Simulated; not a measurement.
# Run report: AgSi$_{15}$, geometry relaxation (part 1 of 3)

System: AgSi$_{15}$ (defect cell, 16 atoms in the cell).
Method: DFT PBE, scalar-relativistic, plane waves, PAW, spin-polarised.

The structure derives from an entry of the Crystallography Open Database. Figures and captions count atoms from 1; the log counts them from 0 in places.

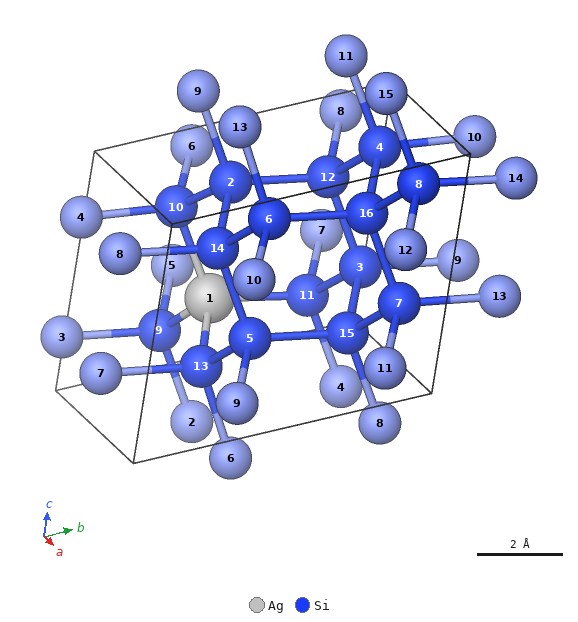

Figure 1. The input geometry (ball-and-stick view of the cell of the calculation, seen slightly off an axis; neighbours outside the cell are drawn fainter; atoms are numbered from 1 in the order of the input). Near neighbours in the crystal (not all of them lie inside the picture): Ag has 4 Si at 2.35 to 2.40 Å; Si has 4 Si at 2.30 to 2.45 Å; Si has 1 Ag at 2.35 to 2.40 Å and 3 Si at 2.30 to 2.45 Å.

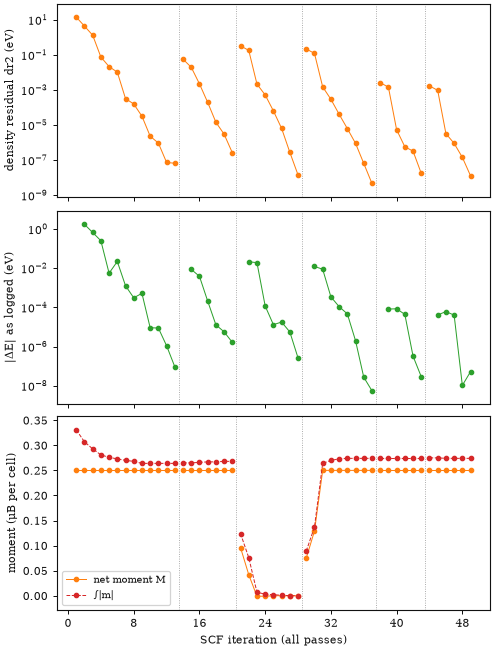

Figure 2. Convergence of the self-consistent field: density residual dr2, size of the energy change and magnetic moment against the SCF iteration. The dotted lines part the SCF passes of the relaxation: geometry steps, rejected trials and re-solves on a re-selected basis. The 6 passes take 6 to 13 iterations each, 49 in all. The net moment starts and ends at 0.2 μB per cell.

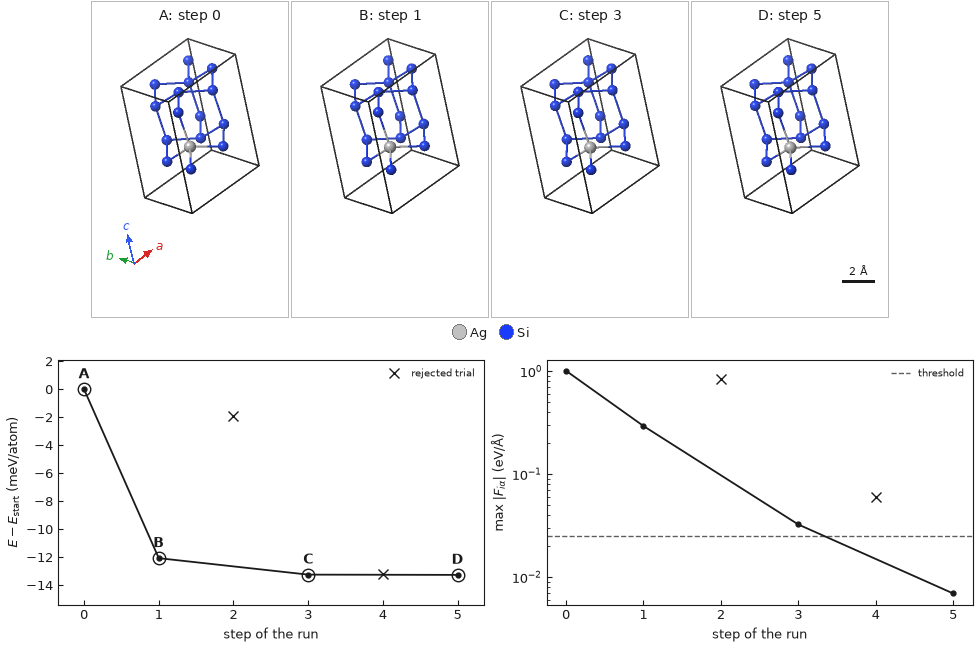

Figure 3. Frames of the relaxation (ball-and-stick view of the cell of the calculation, seen slightly off an axis) above the curves, on which the letters mark them (the first geometry is step 0 here and step 1 in the log).

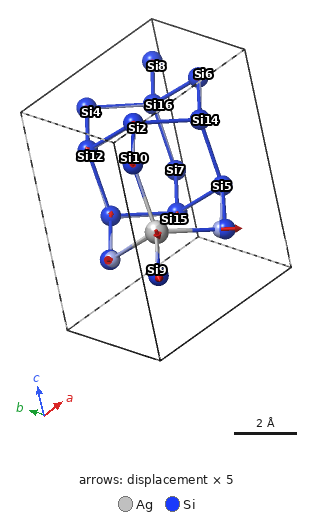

Figure 4. Start (faint) and end (solid) with the displacements as red arrows, magnified 5 times (ball-and-stick view of the cell of the calculation, seen slightly off an axis). Over 5 geometry steps the energy falls by 13.3 meV per atom. Largest force component: 1 eV/Å at the start, 0.007 eV/Å at the end. The line search rejected the trial steps at points 2, 4 (counted from 0) and went back. The atom that moves furthest is Si13 (0.14 Å). Largest moves by element: Si 0.14 Å, Ag 0.08 Å. The cell stays as it was. Distances before and after: Si7–Si13 2.450 → 2.354 Å, Ag1–Si13 2.353 → 2.444 Å, Ag1–Si11 2.379 → 2.443 Å, Si3–Si11 2.385 → 2.338 Å. Among the angles that change: Si9–Si5–Si13 112.1° → 106.2°, Si9–Si3–Si11 110.8° → 105.0°, Ag1–Si13–Si6 113.7° → 108.0°. (Atoms are counted from 1 in the order of the input.)

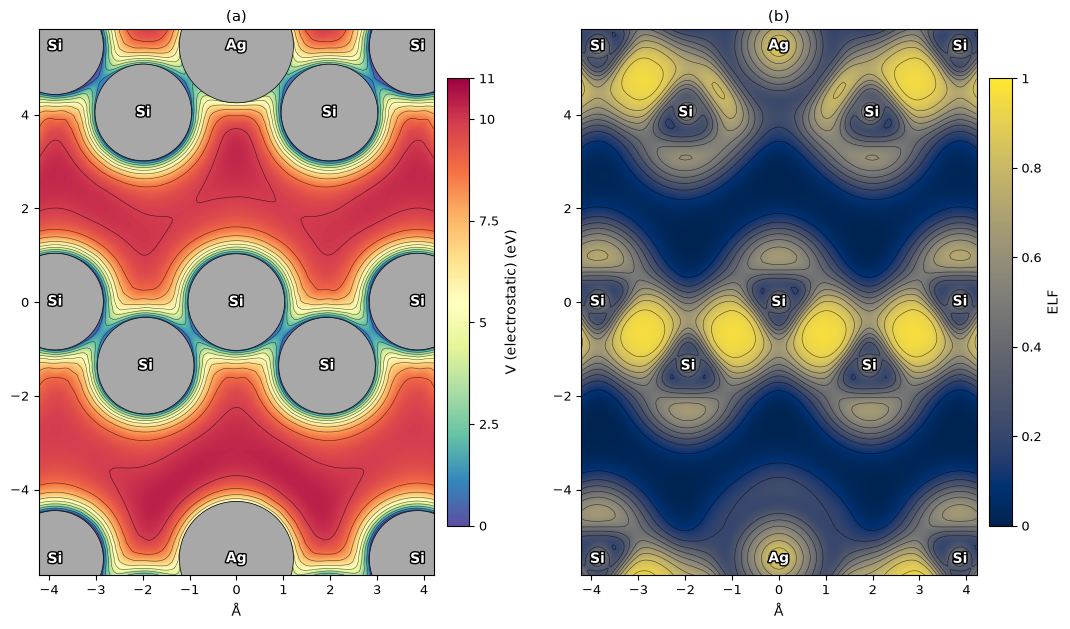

Figure 5. (a) electrostatic potential energy of an electron; (b) electron localisation function on the (11̄0) plane of the calculation cell. Grey discs, where drawn, cover atomic cores. Atoms in the plane: Ag and Si. Si–Ag (2.44 Å): the ELF is about 0.40 at the midpoint. The strong features right at Ag lie inside the PAW spheres (semicore, d or f shells) and say nothing about bonding. Outside the cores the potential energy rises away from the atoms and is highest about 2.1 Å from the nearest atoms; outside the discs it spans about 10 eV, and its zero is arbitrary. The fields are those of the smooth PAW valence density.

The input and output of the run follow.

Input file:
```yaml
crystal:
  lattice:
    - [0.0, 5.4696766497, 5.4696766497]
    - [5.4696766497, 0.0, 5.4696766497]
    - [5.4696766497, 5.4696766497, 0.0]
  atoms:
    - { symbol: Ag, position: [0.3672519573, 0.3698780659, 0.3897095279], spin: 0.2 }
    - { symbol: Si, position: [0.375, 0.375, 0.875] }
    - { symbol: Si, position: [0.375, 0.875, 0.375] }
    - { symbol: Si, position: [0.375, 0.875, 0.875] }
    - { symbol: Si, position: [0.875, 0.375, 0.375] }
    - { symbol: Si, position: [0.875, 0.375, 0.875] }
    - { symbol: Si, position: [0.875, 0.875, 0.375] }
    - { symbol: Si, position: [0.875, 0.875, 0.875] }
    - { symbol: Si, position: [0.2508181427, 0.2496324465, 0.2547634768], spin: 0.2 }
    - { symbol: Si, position: [0.2385398681, 0.2422801194, 0.770023047], spin: 0.2 }
    - { symbol: Si, position: [0.2460754465, 0.746457557, 0.2548585552], spin: 0.2 }
    - { symbol: Si, position: [0.25, 0.75, 0.75] }
    - { symbol: Si, position: [0.7393171407, 0.2628798059, 0.2498712123], spin: 0.2 }
    - { symbol: Si, position: [0.75, 0.25, 0.75] }
    - { symbol: Si, position: [0.75, 0.75, 0.25] }
    - { symbol: Si, position: [0.75, 0.75, 0.75] }
  host:
    lattice:
      - [0.0, 2.7348383248, 2.7348383248]
      - [2.7348383248, 0.0, 2.7348383248]
      - [2.7348383248, 2.7348383248, 0.0]
    atoms:
      - { symbol: Si, position: [0.75, 0.75, 0.75] }
      - { symbol: Si, position: [0.5, 0.5, 0.5] }
basis:
  ecutwfc: 420
  xc_grid: 2
kpoints:
  mp_grid: { grid: [2, 2, 2], shift: [0.0, 0.0, 0.0] }
hamiltonian:
  xc: pbe
scf:
  occupations: { method: gaussian, width: 0.01 }
output:
  forces: true
  stress: false
  eigenvalues: true
  populations: true
  charged_corrections:
    defect_position: [0.375, 0.375, 0.375]
    epsilon: [[12.9813, 0.0, 0.0], [0.0, 12.9813, 0.0], [0.0, 0.0, 12.9813]]
  write_density: true
  write_potential: true
  elf: true
  volumetric_format: npy
magnetization:
  spin_polarized: true
relax:
  adjacent_minimum: "off"
  f_tol: 0.025
  max_steps: 45
```

Launched with:
```bash
dft run input.yaml --threads 2 --pin off --max-ram 5120MiB --backend cpu --events-out ev --progress --plain --runs-dir out
```

Output:
```
Engine: dft, x86_64-unknown-linux-gnu
Pseudopotentials: kind: paw
Pseudopotential: Ag, paw, valence charge 19, recommended cutoff 420 eV (normal), Ag.paw
Pseudopotential: Si, paw, valence charge 4, recommended cutoff 420 eV (normal), Si.paw
Functional definition: PBE
  parameter kappa = 0.804
  parameter beta = 0.06672455060314922
  exchange = pbe_x(kappa = kappa, mu = beta*pi^2/3)
  correlation = pbe_c(beta = beta)
Crystal: 16 atoms, lattice volume = 327.277 Å³
Basis set: ecut = 420 eV, 6375 PW (Γ), exchange–correlation on 108×108×108 points (8 copies of the dense FFT grid, shifted against one another)
Bands: 56, of which v1, the nominal top of the filled ones, is band 40 counted from 1 (39 counted from 0)
Symmetry: 1 space group operations
Space group: P1 (ITA 1), of the structure as read, at distance tolerance 6.9e-5 Å
Magnetic group: BNS 1.1 (UNI 1), of the structure as read, at distance tolerance 6.9e-5 Å
k-points: 8
Non-local potential: Ag, projectors of the file, l = 0: 3, l = 1: 2, l = 2: 2, l = 3: 1
Non-local potential: Si, projectors of the file, l = 0: 2, l = 1: 2, l = 2: 2
PAW form: soft (Blöchl's): semilocal exchange-correlation on the pseudo side does not see the compensation charge
PAW one-centre angular grid: Ag, 590 points (default); XC on 64 Gauss nodes
PAW one-centre angular grid: Si, 110 points (default); XC on 64 Gauss nodes
Initial density: superposition of atomic densities (chi_scale 0.1, normalization cell)
Starting moments: Σ|m| = 1 μB on 5 of 16 sites
Initial wavefunctions: pseudopotential atomic-orbital guess
Functional: x = pbe(κ = 0.804, μ = 0.2195149727645171), c = pbe(β = 0.06672455060314922)
SCF iter   1: F=—  HF=-17127.417449 eV  |F-HF|=—  |Δ(HF+E_count)|=         —  Δρ=3.15e-2 (↑3.15e-2 ↓2.85e-2)  dr2=1.43e1  dr2_m=3.07e-2  M=0.250 μB ∫|m|=0.331 μB  β_m=0.30  ethr=3.10e-3  ⟨swp⟩=9.6  Hψ=4786  notcnv=0  defer=29
preconditioner: auto → Kerker (q_TF=auto, 2.153 Å⁻¹)  [metal: Δε(μ)=0.008 eV  Ē_g=7.719 eV  σ=0.010 eV  W_gap=0.43  n_scr=58 (ndim 8)  ℏωp=17.3 eV  f_vac=0.000  D(μ)=12.92/eV (n_scr^D=112)]
spin=Collinear: Kerker preconditioning applied to the charge; magnetization (m = ρ↑ − ρ↓) channel mixes plain (no charge-response kernel on spin).
SCF iter   2: F=—  HF=-17125.682174 eV  |F-HF|=—  |Δ(HF+E_count)|=    1.74e0  Δρ=1.80e-2 (↑1.80e-2 ↓1.73e-2)  dr2=4.36e0  dr2_m=1.78e-2  M=0.250 μB ∫|m|=0.307 μB  β_m=0.30  ethr=3.10e-3  ⟨swp⟩=2.5  Hψ=1800  notcnv=0  defer=111
preconditioner: auto → Resta (q_TF=auto, 2.153 Å⁻¹)  ε∞=5.8  [insulator: Δε(μ)=0.011 eV  Ē_g=7.865 eV  σ=0.010 eV  W_gap=0.56  n_scr=58 (ndim 8)  ℏωp=17.3 eV  f_vac=0.000  D(μ)=11.78/eV (n_scr^D=88)  ε∞_Penn≈5.8]
spin=Collinear: Resta preconditioning applied to the charge; magnetization (m = ρ↑ − ρ↓) channel mixes plain (no charge-response kernel on spin).
SCF iter   3: F=—  HF=-17125.010046 eV  |F-HF|=—  |Δ(HF+E_count)|=   6.72e-1  Δρ=1.02e-2 (↑9.75e-3 ↓1.02e-2)  dr2=1.33e0  dr2_m=9.67e-3  M=0.250 μB ∫|m|=0.293 μB  β_m=0.30  ethr=3.10e-3  ⟨swp⟩=2.1  Hψ=1082  notcnv=0  defer=121
SCF iter   4: F=—  HF=-17124.756200 eV  |F-HF|=—  |Δ(HF+E_count)|=   2.54e-1  Δρ=3.20e-3 (↑1.86e-3 ↓3.20e-3)  dr2=7.57e-2  dr2_m=5.20e-3  M=0.250 μB ∫|m|=0.281 μB  β_m=0.30  ethr=1.69e-3  ⟨swp⟩=2.9  Hψ=1543  notcnv=0  defer=136
SCF iter   5: F=—  HF=-17124.761771 eV  |F-HF|=—  |Δ(HF+E_count)|=   5.57e-3  Δρ=1.70e-3 (↑1.46e-3 ↓1.70e-3)  dr2=2.15e-2  dr2_m=2.71e-3  M=0.250 μB ∫|m|=0.276 μB  β_m=0.30  ethr=9.58e-5  ⟨swp⟩=2.1  Hψ=1265  notcnv=0  defer=136
SCF iter   6: F=—  HF=-17124.783848 eV  |F-HF|=—  |Δ(HF+E_count)|=   2.21e-2  Δρ=1.44e-3 (↑1.44e-3 ↓5.38e-4)  dr2=1.04e-2  dr2_m=1.44e-3  M=0.250 μB ∫|m|=0.273 μB  β_m=0.30  ethr=2.72e-5  ⟨swp⟩=3.0  Hψ=1826  notcnv=0  defer=136
SCF iter   7: F=—  HF=-17124.782571 eV  |F-HF|=—  |Δ(HF+E_count)|=   1.28e-3  Δρ=5.47e-4 (↑5.24e-4 ↓5.47e-4)  dr2=3.24e-4  dr2_m=7.78e-4  M=0.250 μB ∫|m|=0.270 μB  β_m=0.30  ethr=1.31e-5  ⟨swp⟩=2.1  Hψ=1541  notcnv=0  defer=136
Mixer restart at iter 7: flushing history
spin-set hold released at iteration 7 (site moments contracting): the magnetisation degrees of freedom join the quasi-Newton model from the next iteration; the mixer history was flushed
SCF iter   8: F=—  HF=-17124.782879 eV  |F-HF|=—  |Δ(HF+E_count)|=   3.08e-4  Δρ=4.04e-4 (↑4.04e-4 ↓3.82e-4)  dr2=1.60e-4  dr2_m=4.20e-4  M=0.250 μB ∫|m|=0.268 μB  β_m=0.65  ethr=4.10e-7  ⟨swp⟩=2.6  Hψ=1234  notcnv=0  defer=136
SCF iter   9: F=—  HF=-17124.783400 eV  |F-HF|=—  |Δ(HF+E_count)|=   5.21e-4  Δρ=7.20e-5 (↑4.55e-5 ↓7.20e-5)  dr2=3.22e-5  dr2_m=4.07e-6  M=0.250 μB ∫|m|=0.264 μB  β_m=0.60  ethr=2.02e-7  ⟨swp⟩=2.1  Hψ=1496  notcnv=0  defer=136
SCF iter  10: F=—  HF=-17124.783409 eV  |F-HF|=—  |Δ(HF+E_count)|=   9.13e-6  Δρ=2.51e-5 (↑2.50e-5 ↓2.51e-5)  dr2=2.35e-6  dr2_m=1.38e-6  M=0.250 μB ∫|m|=0.264 μB  β_m=0.75  ethr=1.98e-8  ⟨swp⟩=21.3  Hψ=8177  notcnv=0
SCF iter  11: F=—  HF=-17124.783418 eV  |F-HF|=—  |Δ(HF+E_count)|=   8.81e-6  Δρ=1.21e-5 (↑7.14e-6 ↓1.21e-5)  dr2=9.44e-7  dr2_m=1.90e-7  M=0.250 μB ∫|m|=0.264 μB  β_m=0.88  ethr=2.97e-9  ⟨swp⟩=11.6  Hψ=6577  notcnv=0
SCF iter  12: F=—  HF=-17124.783419 eV  |F-HF|=—  |Δ(HF+E_count)|=   1.10e-6  Δρ=3.96e-6 (↑1.77e-6 ↓3.96e-6)  dr2=7.47e-8  dr2_m=1.50e-8  M=0.250 μB ∫|m|=0.264 μB  β_m=0.94  ethr=1.19e-9  ⟨swp⟩=11.1  Hψ=6339  notcnv=0
SCF iter  13: F=-17124.783419 eV  HF=-17124.783419 eV  |F-HF|=2.26e-8  |Δ(HF+E_count)|=   9.26e-8  Δρ=3.14e-6 (↑5.36e-7 ↓3.14e-6)  dr2=6.70e-8  dr2_m=8.54e-9  M=0.250 μB ∫|m|=0.264 μB  ethr=9.46e-11  ⟨swp⟩=8.6  Hψ=5012  notcnv=0
SCF 1 converged in 13 iterations: F = -17124.783419 eV  dr2 = 6.70e-8
  greatest PAW one-centre occupation: 1.001 electrons in one spin orbital (limit 2), on the Ag atom at site 0 (counted from 0), in its partial waves of l = 0
relax step   1: F+E_penalty+E_count = -17124.78341922 eV  Δ(F+E_penalty+E_count) = +0.000e0 eV  max|allowed force component| = 1.014e0 eV/Å  Δτ_max = 0.0000 Å  (13 SCF iters, dr2 threshold 1.56e-5 eV, accepted)
Initial density: handed on by an earlier stage of this run
Starting moments: Σ|m| = 1 μB on 5 of 16 sites; this step starts from the density that it was given
Initial wavefunctions: those handed on with the density
iter 1 solved again at ethr=6.67e-5 eV; its pass at ethr=3.10e-3 eV (dr2=5.27e-2 eV) is discarded
```

Timing: the PBE relaxation behind this (16 atoms in its input) needed 2.4 min on 2 threads of Intel Xeon at 2.7 GHz, with a peak memory of 0.84 GiB. The machine was shared, so the time is rough. The program was a development build.
